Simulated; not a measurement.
**C$_{18}$H$_{18}$O$_{4}$: single-point calculation**

C$_{18}$H$_{18}$O$_{4}$, multiplicity 3, computed with UKS PBE-D4/def2-TZVP.

The geometry comes from this level: r2SCAN-D4/def2-SVP.

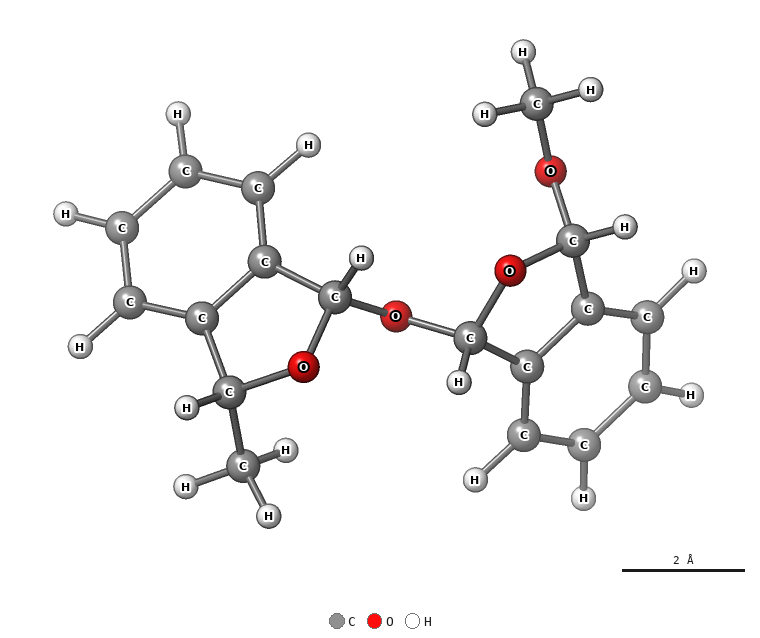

**Figure 1.** The structure (ball-and-stick view, seen at a tilt). Bond lengths as drawn: C–C 1.39 to 1.52 Å, C–H 1.09 to 1.11 Å and C–O 1.39 to 1.44 Å.

### Input
```yaml
crystal:
  periodic: [false, false, false]
  atoms:
    - {symbol: C, position_ang: [2.923997, 2.822196, 0.483104]}
    - {symbol: O, position_ang: [2.943574, 1.579597, -0.186034]}
    - {symbol: C, position_ang: [3.033111, 0.492609, 0.680239]}
    - {symbol: O, position_ang: [1.889058, 0.344096, 1.519809]}
    - {symbol: C, position_ang: [1.028716, -0.679214, 1.034228]}
    - {symbol: O, position_ang: [-0.066282, -0.163180, 0.317634]}
    - {symbol: C, position_ang: [-1.020981, 0.480538, 1.148986]}
    - {symbol: O, position_ang: [-1.793549, -0.440130, 1.885581]}
    - {symbol: C, position_ang: [-3.057027, -0.679471, 1.239380]}
    - {symbol: C, position_ang: [-3.058528, -2.027015, 0.528564]}
    - {symbol: C, position_ang: [-3.210292, 0.490817, 0.301453]}
    - {symbol: C, position_ang: [-4.289593, 0.896347, -0.484242]}
    - {symbol: C, position_ang: [-4.129750, 2.020107, -1.304538]}
    - {symbol: C, position_ang: [-2.910031, 2.710789, -1.349752]}
    - {symbol: C, position_ang: [-1.824981, 2.289869, -0.572526]}
    - {symbol: C, position_ang: [-2.001486, 1.185577, 0.257768]}
    - {symbol: C, position_ang: [1.884947, -1.475292, 0.090586]}
    - {symbol: C, position_ang: [1.620710, -2.671264, -0.572732]}
    - {symbol: C, position_ang: [2.593417, -3.166155, -1.449312]}
    - {symbol: C, position_ang: [3.787389, -2.463018, -1.667427]}
    - {symbol: C, position_ang: [4.034539, -1.250835, -1.012186]}
    - {symbol: C, position_ang: [3.071293, -0.777988, -0.124153]}
    - {symbol: H, position_ang: [2.915952, 3.607342, -0.285585]}
    - {symbol: H, position_ang: [3.821119, 2.952646, 1.121219]}
    - {symbol: H, position_ang: [2.026865, 2.924337, 1.119139]}
    - {symbol: H, position_ang: [3.897055, 0.629195, 1.365562]}
    - {symbol: H, position_ang: [0.662321, -1.237057, 1.915566]}
    - {symbol: H, position_ang: [-0.486239, 1.126026, 1.869152]}
    - {symbol: H, position_ang: [-3.824815, -0.668119, 2.035397]}
    - {symbol: H, position_ang: [-2.286961, -2.032900, -0.256739]}
    - {symbol: H, position_ang: [-4.037662, -2.223401, 0.062656]}
    - {symbol: H, position_ang: [-2.845006, -2.833074, 1.247027]}
    - {symbol: H, position_ang: [-5.242172, 0.357233, -0.462848]}
    - {symbol: H, position_ang: [-4.966855, 2.363739, -1.919672]}
    - {symbol: H, position_ang: [-2.806310, 3.581297, -2.003938]}
    - {symbol: H, position_ang: [-0.861183, 2.805236, -0.620792]}
    - {symbol: H, position_ang: [0.679617, -3.206551, -0.416218]}
    - {symbol: H, position_ang: [2.419805, -4.109107, -1.976041]}
    - {symbol: H, position_ang: [4.530418, -2.865412, -2.362221]}
    - {symbol: H, position_ang: [4.955811, -0.690389, -1.196100]}
basis:
  gaussian: {orbitals: def2-TZVP, fitting: {mean_field: def2-universal-jkfit}, initial_orbitals: start.molden}
magnetization: {spin_polarized: true, initial_magnetization: 2}
hamiltonian: {xc: pbe, dispersion: d4}
scf: {omitted_lower_state_checks: [starts]}
output: {orbitals: {seedname: orbitals}}
```

Hardware: 2 CPU threads and a GPU, shared host.

Launch command:
```bash
dft run in.yaml --threads 2 --pin off --events-out ev --progress --plain --max-ram 32768MiB --backend cuda --devices 0, --max-vram 18GiB
```

### Output
```
Functional definition: PBE
  name "PBE"
  cite "Perdew, Burke & Ernzerhof, Phys. Rev. Lett. 77, 3865 (1996) doi:10.1103/PhysRevLett.77.3865"
  parent pbe
  parameter kappa = 0.804
  parameter beta = 0.06672455060314922
  exchange = pbe_x(kappa = kappa, mu = beta*pi^2/3)
  correlation = pbe_c(beta = beta)
these checks for a lower state are left out or cut short: starts
1982 factors; integrals over basis functions are off by at most 8.7e-1 eV
mean field evaluation 1: about -27119.3804 eV, gradient 1.4e1 eV
mean field evaluation 2: about -27119.8535 eV, gradient 5.7e-1 eV
mean field evaluation 4: about -27119.8668 eV, gradient 1.8e-1 eV
mean field evaluation 8: about -27119.8673 eV, gradient 7.2e-4 eV
mean field evaluation 16: about -27119.8673 eV, gradient 6.1e-6 eV
mean field -27119.86726714 eV, -996.6367395610 hartree, gradient 6.1e-6 eV, S^2 2.023424; 0 other end points of the search recorded, 0 dependent functions left out
reference -27119.86735088 eV, -996.6367426386 hartree; 80, 78 occupied and 710, 712 virtual orbitals, 1982 factors
Total energy: -27121.28762115 eV, -996.6889366081 hartree
Checks for a lower state left out: starts
```

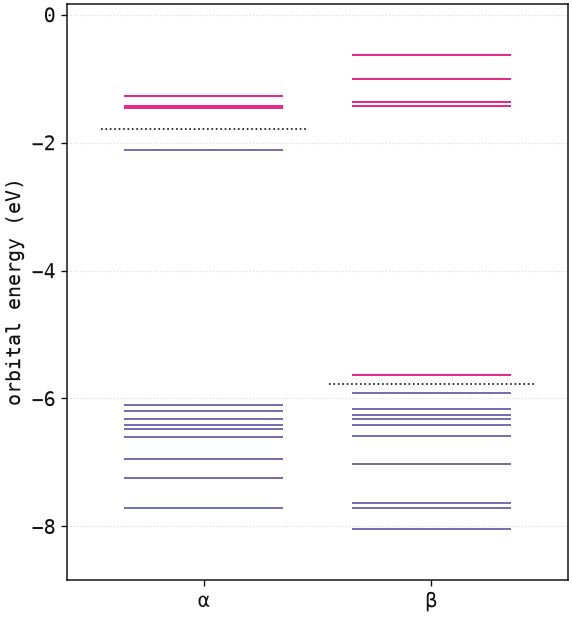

**Figure 2.** Orbital energies near the frontier for α and β spins; the dotted line parts filled from empty levels, and levels within 0.02 eV of each other stand side by side. α: highest filled −2.11 eV, lowest empty −1.46 eV, 0.65 eV apart; β: highest filled −5.91 eV, lowest empty −5.63 eV, 0.28 eV apart.

### Results in brief

```csv
quantity,value
outcome,converged
total energy,−27121.2876 eV
mean-field energy,−27119.8674 eV
dispersion energy,−1.4203 eV
⟨S²⟩,2.023
SCF solution under orbital rotations,stable
HOMO (either spin),−2.11 eV
LUMO (either spin),−5.63 eV
wall time,11 s (CPU time 13 s)
peak memory,1.4 GiB
```

Hardware used: one NVIDIA H100 GPU, with 2 threads of AMD EPYC 7R13. The machine and GPU were shared with other jobs. The program was a development build.
